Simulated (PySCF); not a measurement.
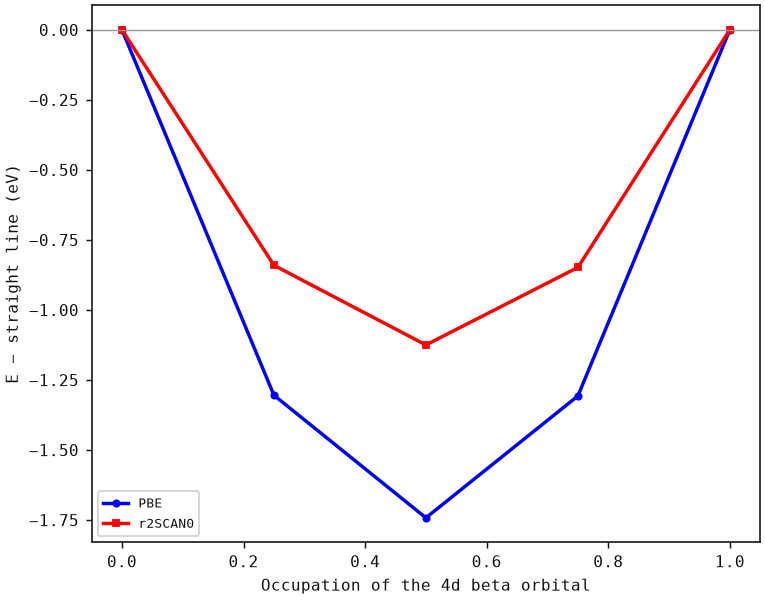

One 4d beta orbital of Ag²⁺ ([Kr] 4d⁹) is emptied in steps. The plot gives the energy less the straight line between the integer ends. PySCF, jorge-DZP-DKH, spin-free X2C-1e, unrestricted single determinants, no spin-orbit coupling.

### Describe the curvature of each method.

PBE: convex (delocalisation error), largest departure −1.7 eV, removal energy 33.44 eV; r2SCAN0: convex (delocalisation error), largest departure −1.1 eV, removal energy 32.92 eV. The NIST semi-empirical removal energy is 34.80 eV. The exact energy is a straight line between whole electron numbers.

Timing: of two timed runs behind this, the shorter took 4.7 s of wall time and the longer 9.9 s, on one thread of Arm Neoverse V1. The hosts were shared with other jobs.
